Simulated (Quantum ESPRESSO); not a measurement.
# Collinear magnetic orders of MnO2 with Quantum ESPRESSO

Wanted: the moments of MnO2 and the energy of each order that was tried.

Method: PBEsol with U = 4 eV on Mn d (ortho-atomic projectors); plane waves with GBRV 1.5 PBEsol potentials, no spin-orbit coupling, in Quantum ESPRESSO 7.5.

### 1. Set-up

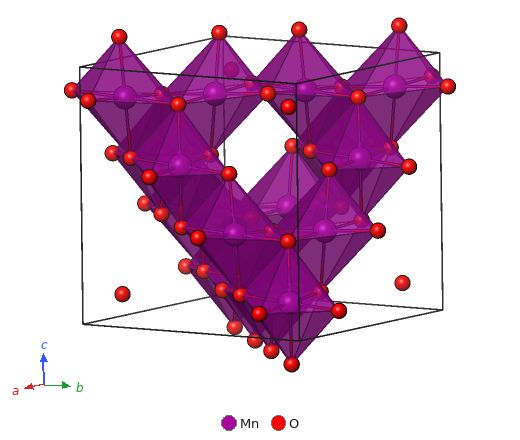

The cell as given, from a free direction (manganese purple, oxygen red). This picture shows the conventional cell, with its axes. Bonds to atoms that aren't drawn are left out. Some periodic images of atoms are drawn too.

The cell comes from Materials Project 2023-11-01, a database of computed structures, and need not be the stable phase.

### 2. Run 1 (ferro ++++)

The signs are those of the starting moments on the seeded atoms, the atoms that are given a moment.

Contents of pw.in:

```
&CONTROL
  calculation = 'scf'
  prefix = 'pwscf'
  outdir = './tmp'
  pseudo_dir = './pseudo'
  disk_io = 'nowf'
/
&SYSTEM
  ibrav = 0
  celldm(1) = 8
  nat = 12
  ntyp = 2
  ecutwfc = 40
  ecutrho = 280
  nbnd = 79
  occupations = 'smearing'
  smearing = 'fd'
  degauss = 0.00367493
  nspin = 2
  starting_magnetization(1) = 0.3
  starting_magnetization(2) = 0
/
&ELECTRONS
  conv_thr = 2.4d-08
  electron_maxstep = 150
  mixing_beta = 0.3
/
ATOMIC_SPECIES
Mn     54.9380 mn_pbesol_v1.5.uspp.F.UPF
O      15.9990 o_pbesol_v1.2.uspp.F.UPF
CELL_PARAMETERS alat
   0.0000000000000    0.9495856074707    0.9495856074707
   0.9495856074707    0.0000000000000    0.9495856074707
   0.9495856074707    0.9495856074707    0.0000000000000
ATOMIC_POSITIONS crystal
Mn      0.6250000000    0.1250000000    0.6250000000
Mn      0.1250000000    0.6250000000    0.6250000000
Mn      0.6250000000    0.6250000000    0.1250000000
Mn      0.6250000000    0.6250000000    0.6250000000
O       0.8328612900    0.3890462400    0.3890462400
O       0.3890462400    0.8328612900    0.3890462400
O       0.3890462400    0.3890462400    0.3890462400
O       0.3890462400    0.3890462400    0.8328612900
O       0.8609537600    0.4171387100    0.8609537600
O       0.4171387100    0.8609537600    0.8609537600
O       0.8609537600    0.8609537600    0.4171387100
O       0.8609537600    0.8609537600    0.8609537600
K_POINTS automatic
4 4 4 0 0 0
HUBBARD {ortho-atomic}
U Mn-3d 4.0000
```

Command:

```sh
OMP_NUM_THREADS=1 mpirun -n 4 pw.x -nk 4 -in pw.in > pw.out
```

Output:

```text
Program PWSCF v.7.5 starts

     Message from routine setup:
     using ibrav=0 with symmetry is DISCOURAGED, use correct ibrav instead

     K-points division:     npool     =       4
     Subspace diagonalization in iterative solution of the eigenvalue problem:

     G-vector sticks info
     --------------------
     sticks:   dense  smooth     PW     G-vecs:    dense   smooth      PW
     Sum        2233    1273    367                69473    29939    4645

     Using Slab Decomposition

     bravais-lattice index     =            0
     lattice parameter (alat)  =       8.0000  a.u.
     unit-cell volume          =     876.8036 (a.u.)^3
     number of atoms/cell      =           12
     number of atomic types    =            2
     number of electrons       =       108.00
     number of Kohn-Sham states=           79
     kinetic-energy cutoff     =      40.0000  Ry
     charge density cutoff     =     280.0000  Ry
     scf convergence threshold =      2.4E-08
     mixing beta               =       0.3000
     number of iterations used =            8  plain     mixing
     Exchange-correlation= SLA  PW   PSX  PSC
                           (   1   4  10   8   0   0   0)
     Hubbard projectors: ortho-atomic
     Hubbard parameters of DFT+U (Dudarev formulation) in eV:
     U(Mn-3d) =  4.0000

     Internal variables: lda_plus_u =T, lda_plus_u_kind = 0

     Internal variables: orbital_resolved =F, hub_pot_fix =F, apply_U = F

     celldm(1)=   8.000000  celldm(2)=   0.000000  celldm(3)=   0.000000
     celldm(4)=   0.000000  celldm(5)=   0.000000  celldm(6)=   0.000000

     crystal axes: (cart. coord. in units of alat)
               a(1) = (   0.000000   0.949586   0.949586 )
               a(2) = (   0.949586   0.000000   0.949586 )
               a(3) = (   0.949586   0.949586   0.000000 )

     reciprocal axes: (cart. coord. in units 2 pi/alat)
               b(1) = ( -0.526545  0.526545  0.526545 )
               b(2) = (  0.526545 -0.526545  0.526545 )
               b(3) = (  0.526545  0.526545 -0.526545 )

     PseudoPot. # 1 for Mn read from file:
     mn_pbesol_v1.5.uspp.F.UPF
     Pseudo is Ultrasoft + core correction, Zval = 15.0
     Generated by new atomic code, or converted to UPF format
     Using radial grid of  859 points,  6 beta functions with:
                l(1) =   0
                l(2) =   0
                l(3) =   1
                l(4) =   1
                l(5) =   2
                l(6) =   2
     Q(r) pseudized with  8 coefficients,  rinner =    0.950   0.950   0.950
                                                       0.950   0.950

     PseudoPot. # 2 for O  read from file:
     o_pbesol_v1.2.uspp.F.UPF
     Pseudo is Ultrasoft + core correction, Zval =  6.0
     Generated by new atomic code, or converted to UPF format
     Using radial grid of  737 points,  5 beta functions with:
                l(1) =   0
                l(2) =   0
                l(3) =   1
                l(4) =   1
                l(5) =   2
     Q(r) pseudized with  8 coefficients,  rinner =    0.900   0.900   0.900
                                                       0.900   0.900

     atomic species   valence    mass     pseudopotential
     Mn               15.00    54.93800     Mn( 1.00)
     O                 6.00    15.99900     O ( 1.00)

     Starting magnetic structure
     atomic species   magnetization
     Mn              0.300
     O               0.000

     48 Sym. Ops., with inversion, found (24 have fractional translation)

   Cartesian axes

     site n.     atom                  positions (alat units)
         1        Mn     tau(   1) = (   0.7121892   1.1869820   0.7121892  )
         2        Mn     tau(   2) = (   1.1869820   0.7121892   0.7121892  )
         3        Mn     tau(   3) = (   0.7121892   0.7121892   1.1869820  )
         4        Mn     tau(   4) = (   1.1869820   1.1869820   1.1869820  )
         5        O      tau(   5) = (   0.7388654   1.1603058   1.1603058  )
         6        O      tau(   6) = (   1.1603058   0.7388654   1.1603058  )
         7        O      tau(   7) = (   0.7388654   0.7388654   0.7388654  )
         8        O      tau(   8) = (   1.1603058   1.1603058   0.7388654  )
         9        O      tau(   9) = (   1.2136582   1.6350986   1.2136582  )
        10        O      tau(  10) = (   1.6350986   1.2136582   1.2136582  )
        11        O      tau(  11) = (   1.2136582   1.2136582   1.6350986  )
        12        O      tau(  12) = (   1.6350986   1.6350986   1.6350986  )

     number of k points=     8  Fermi-Dirac smearing, width (Ry)=  0.0037
                       cart. coord. in units 2pi/alat
        k(    1) = (   0.0000000   0.0000000   0.0000000), wk =   0.0156250
        k(    2) = (   0.1316364   0.1316364  -0.1316364), wk =   0.1250000
        k(    3) = (  -0.2632727  -0.2632727   0.2632727), wk =   0.0625000
        k(    4) = (   0.2632727   0.0000000   0.0000000), wk =   0.0937500
        k(    5) = (  -0.1316364  -0.3949091   0.3949091), wk =   0.3750000
        k(    6) = (   0.0000000  -0.2632727   0.2632727), wk =   0.1875000
        k(    7) = (  -0.5265455   0.0000000   0.0000000), wk =   0.0468750
        k(    8) = (  -0.5265455   0.2632727   0.0000000), wk =   0.0937500

     Dense  grid:    69473 G-vectors     FFT dimensions: (  60,  60,  60)

     Smooth grid:    29939 G-vectors     FFT dimensions: (  48,  48,  48)

     Check: negative core charge=   -0.000041
     Generating pointlists ...
     new r_m :   0.1855 (alat units)  1.4840 (a.u.) for type    1
     new r_m :   0.1855 (alat units)  1.4840 (a.u.) for type    2

     Initial potential from superposition of free atoms

     starting charge     105.9997, renormalised to     108.0000

     STARTING HUBBARD OCCUPATIONS:

     =================== HUBBARD OCCUPATIONS ===================
     ------------------------ ATOM    1 ------------------------
     Tr[ns(  1)] (up, down, total) =   5.00000  0.00000  5.00000
     Atomic magnetic moment for atom   1 =   5.00000
     [... lines left out ...]
     ------------------------ ATOM    2 ------------------------
     Tr[ns(  2)] (up, down, total) =   5.00000  0.00000  5.00000
     Atomic magnetic moment for atom   2 =   5.00000
     [... lines left out ...]
     ------------------------ ATOM    3 ------------------------
     Tr[ns(  3)] (up, down, total) =   5.00000  0.00000  5.00000
     Atomic magnetic moment for atom   3 =   5.00000
     [... lines left out ...]
     ------------------------ ATOM    4 ------------------------
     Tr[ns(  4)] (up, down, total) =   5.00000  0.00000  5.00000
     Atomic magnetic moment for atom   4 =   5.00000
     [... lines left out ...]
     Number of occupied Hubbard levels =   20.0000

     Atomic wfc used for Hubbard projectors are orthogonalized

     Starting wfcs are   84 randomized atomic wfcs

     Self-consistent Calculation

     iteration #  1     ecut=    40.00 Ry     beta= 0.30
     Davidson diagonalization with overlap
     ethr =  1.00E-02,  avg # of iterations =  5.9

     =================== HUBBARD OCCUPATIONS ===================
     ------------------------ ATOM    1 ------------------------
     Tr[ns(  1)] (up, down, total) =   3.63755  0.36945  4.00700
     Atomic magnetic moment for atom   1 =   3.26810
     [... lines left out ...]
     ------------------------ ATOM    2 ------------------------
     Tr[ns(  2)] (up, down, total) =   3.63755  0.36945  4.00700
     Atomic magnetic moment for atom   2 =   3.26810
     [... lines left out ...]
     ------------------------ ATOM    3 ------------------------
     Tr[ns(  3)] (up, down, total) =   3.63755  0.36945  4.00700
     Atomic magnetic moment for atom   3 =   3.26810
     [... lines left out ...]
     ------------------------ ATOM    4 ------------------------
     Tr[ns(  4)] (up, down, total) =   3.63755  0.36945  4.00700
     Atomic magnetic moment for atom   4 =   3.26810
     [... lines left out ...]
     Number of occupied Hubbard levels =   16.0280

     total energy              =   -1099.76084076 Ry
     estimated scf accuracy    <       8.22610107 Ry

     total magnetization       =    12.00 Bohr mag/cell
     absolute magnetization    =    14.03 Bohr mag/cell

     iteration #  2     ecut=    40.00 Ry     beta= 0.30
     Davidson diagonalization with overlap
     ethr =  7.62E-03,  avg # of iterations =  1.8

     total energy              =   -1101.28627075 Ry
     estimated scf accuracy    <       1.85772104 Ry

     total magnetization       =    12.00 Bohr mag/cell
     absolute magnetization    =    14.36 Bohr mag/cell

     iteration #  3     ecut=    40.00 Ry     beta= 0.30
     Davidson diagonalization with overlap
     ethr =  1.72E-03,  avg # of iterations =  2.2

     total energy              =   -1101.56304923 Ry
     estimated scf accuracy    <       0.26424873 Ry

     total magnetization       =    12.00 Bohr mag/cell
     absolute magnetization    =    14.21 Bohr mag/cell

     [... further iterations left out ...]

     iteration # 12     ecut=    40.00 Ry     beta= 0.30
     Davidson diagonalization with overlap
     ethr =  1.32E-08,  avg # of iterations =  1.0

     total energy              =   -1101.66820055 Ry
     estimated scf accuracy    <       0.00000203 Ry

     total magnetization       =    12.00 Bohr mag/cell
     absolute magnetization    =    14.10 Bohr mag/cell

     iteration # 13     ecut=    40.00 Ry     beta= 0.30
     Davidson diagonalization with overlap
     ethr =  1.88E-09,  avg # of iterations =  1.4

     total energy              =   -1101.66820101 Ry
     estimated scf accuracy    <       0.00000049 Ry

     total magnetization       =    12.00 Bohr mag/cell
     absolute magnetization    =    14.10 Bohr mag/cell

     iteration # 14     ecut=    40.00 Ry     beta= 0.30
     Davidson diagonalization with overlap
     ethr =  4.58E-10,  avg # of iterations =  1.8

     total energy              =   -1101.66820136 Ry
     estimated scf accuracy    <       0.00000005 Ry

     total magnetization       =    12.00 Bohr mag/cell
     absolute magnetization    =    14.09 Bohr mag/cell

     iteration # 15     ecut=    40.00 Ry     beta= 0.30
     Davidson diagonalization with overlap
     ethr =  4.30E-11,  avg # of iterations =  1.6

     Magnetic moment per site  (integrated on atomic sphere of radius R)
     atom   1 (R=0.186)  charge= 11.7230  magn=  2.8013
     atom   2 (R=0.186)  charge= 11.7230  magn=  2.8013
     atom   3 (R=0.186)  charge= 11.7230  magn=  2.8013
     atom   4 (R=0.186)  charge= 11.7230  magn=  2.8013
     atom   5 (R=0.186)  charge=  5.2413  magn= -0.1146
     atom   6 (R=0.186)  charge=  5.2413  magn= -0.1146
     atom   7 (R=0.186)  charge=  5.2413  magn= -0.1146
     atom   8 (R=0.186)  charge=  5.2413  magn= -0.1146
     atom   9 (R=0.186)  charge=  5.2413  magn= -0.1146
     atom  10 (R=0.186)  charge=  5.2413  magn= -0.1146
     atom  11 (R=0.186)  charge=  5.2413  magn= -0.1146
     atom  12 (R=0.186)  charge=  5.2413  magn= -0.1146

     End of self-consistent calculation

     =================== HUBBARD OCCUPATIONS ===================
     ------------------------ ATOM    1 ------------------------
     Tr[ns(  1)] (up, down, total) =   4.13084  0.91674  5.04757
     Atomic magnetic moment for atom   1 =   3.21410
     [... lines left out ...]
     ------------------------ ATOM    2 ------------------------
     Tr[ns(  2)] (up, down, total) =   4.13084  0.91674  5.04757
     Atomic magnetic moment for atom   2 =   3.21410
     [... lines left out ...]
     ------------------------ ATOM    3 ------------------------
     Tr[ns(  3)] (up, down, total) =   4.13084  0.91674  5.04757
     Atomic magnetic moment for atom   3 =   3.21410
     [... lines left out ...]
     ------------------------ ATOM    4 ------------------------
     Tr[ns(  4)] (up, down, total) =   4.13084  0.91674  5.04757
     Atomic magnetic moment for atom   4 =   3.21410
     [... lines left out ...]
     Number of occupied Hubbard levels =   20.1903

     [... lines left out ...]
     the Fermi energy is     8.0366 ev

!    total energy              =   -1101.66820154 Ry
     estimated scf accuracy    <          6.0E-09 Ry
     smearing contrib. (-TS)   =      -0.00000000 Ry
     internal energy E=F+TS    =   -1101.66820154 Ry

     The total energy is F=E-TS. E is the sum of the following terms:
     one-electron contribution =    -773.45768034 Ry
     hartree contribution      =     430.64830442 Ry
     xc contribution           =    -162.52418537 Ry
     ewald contribution        =    -597.04272848 Ry
     Hubbard energy            =       0.70808823 Ry

     total magnetization       =    12.00 Bohr mag/cell
     absolute magnetization    =    14.09 Bohr mag/cell

     convergence has been achieved in  15 iterations

=------------------------------------------------------------------------------=
   JOB DONE.
=------------------------------------------------------------------------------=
```

It took 49 s on 4 MPI ranks of Arm Neoverse V2, shared host; peak memory 0.86 GiB; 3.3 min of CPU time.

Spin moment in the atom's sphere by atom:

| atom | spin moment in the atom's sphere (μB) |
| --- | --- |
| Mn1 | 2.80 |
| Mn2 | 2.80 |
| Mn3 | 2.80 |
| Mn4 | 2.80 |
| O5 | -0.11 |
| O6 | -0.11 |
| O7 | -0.11 |
| O8 | -0.11 |
| O9 | -0.11 |
| O10 | -0.11 |
| O11 | -0.11 |
| O12 | -0.11 |

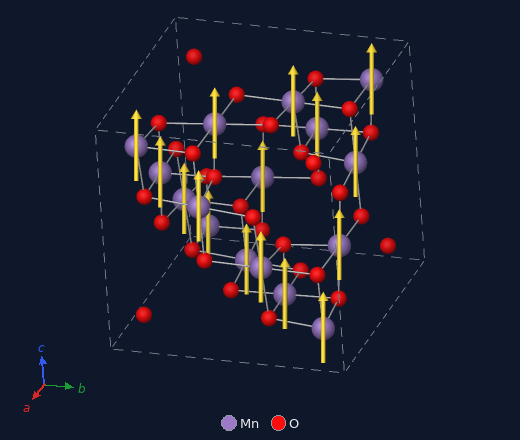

Spin moment in the atom's sphere as arrows, the longest 2.80 μB. Up and down stand for the sign. Arrows give size and sign along the axis of quantisation, drawn up and down the page. Bonds to atoms that aren't drawn are left out.

Numbers from this step:

```yaml
smearing_term_ts: 3.59e-9 eV
magnetization: 12 μB
absolute_magnetization: 14.09 μB
final_state: ferromagnetic
```

(Continued in part 2 of 2.)

[Logs and program files are shortened in this print: banners, set-up blocks, solver, clock and traceback lines can be left out without a mark of their own.]

[Logs are printed without paths, hosts, clocks, repeated set-up lines and the standing remarks that a program may print on its own settings, such as how far it seeks lower states.]

[Hosts, paths, dates, database ids (printed as entryN), source tags and the programs' standing remarks are cut or masked in the printed files.]

[Where a cell is said to come from a database of computed structures, the database is the Materials Project.]
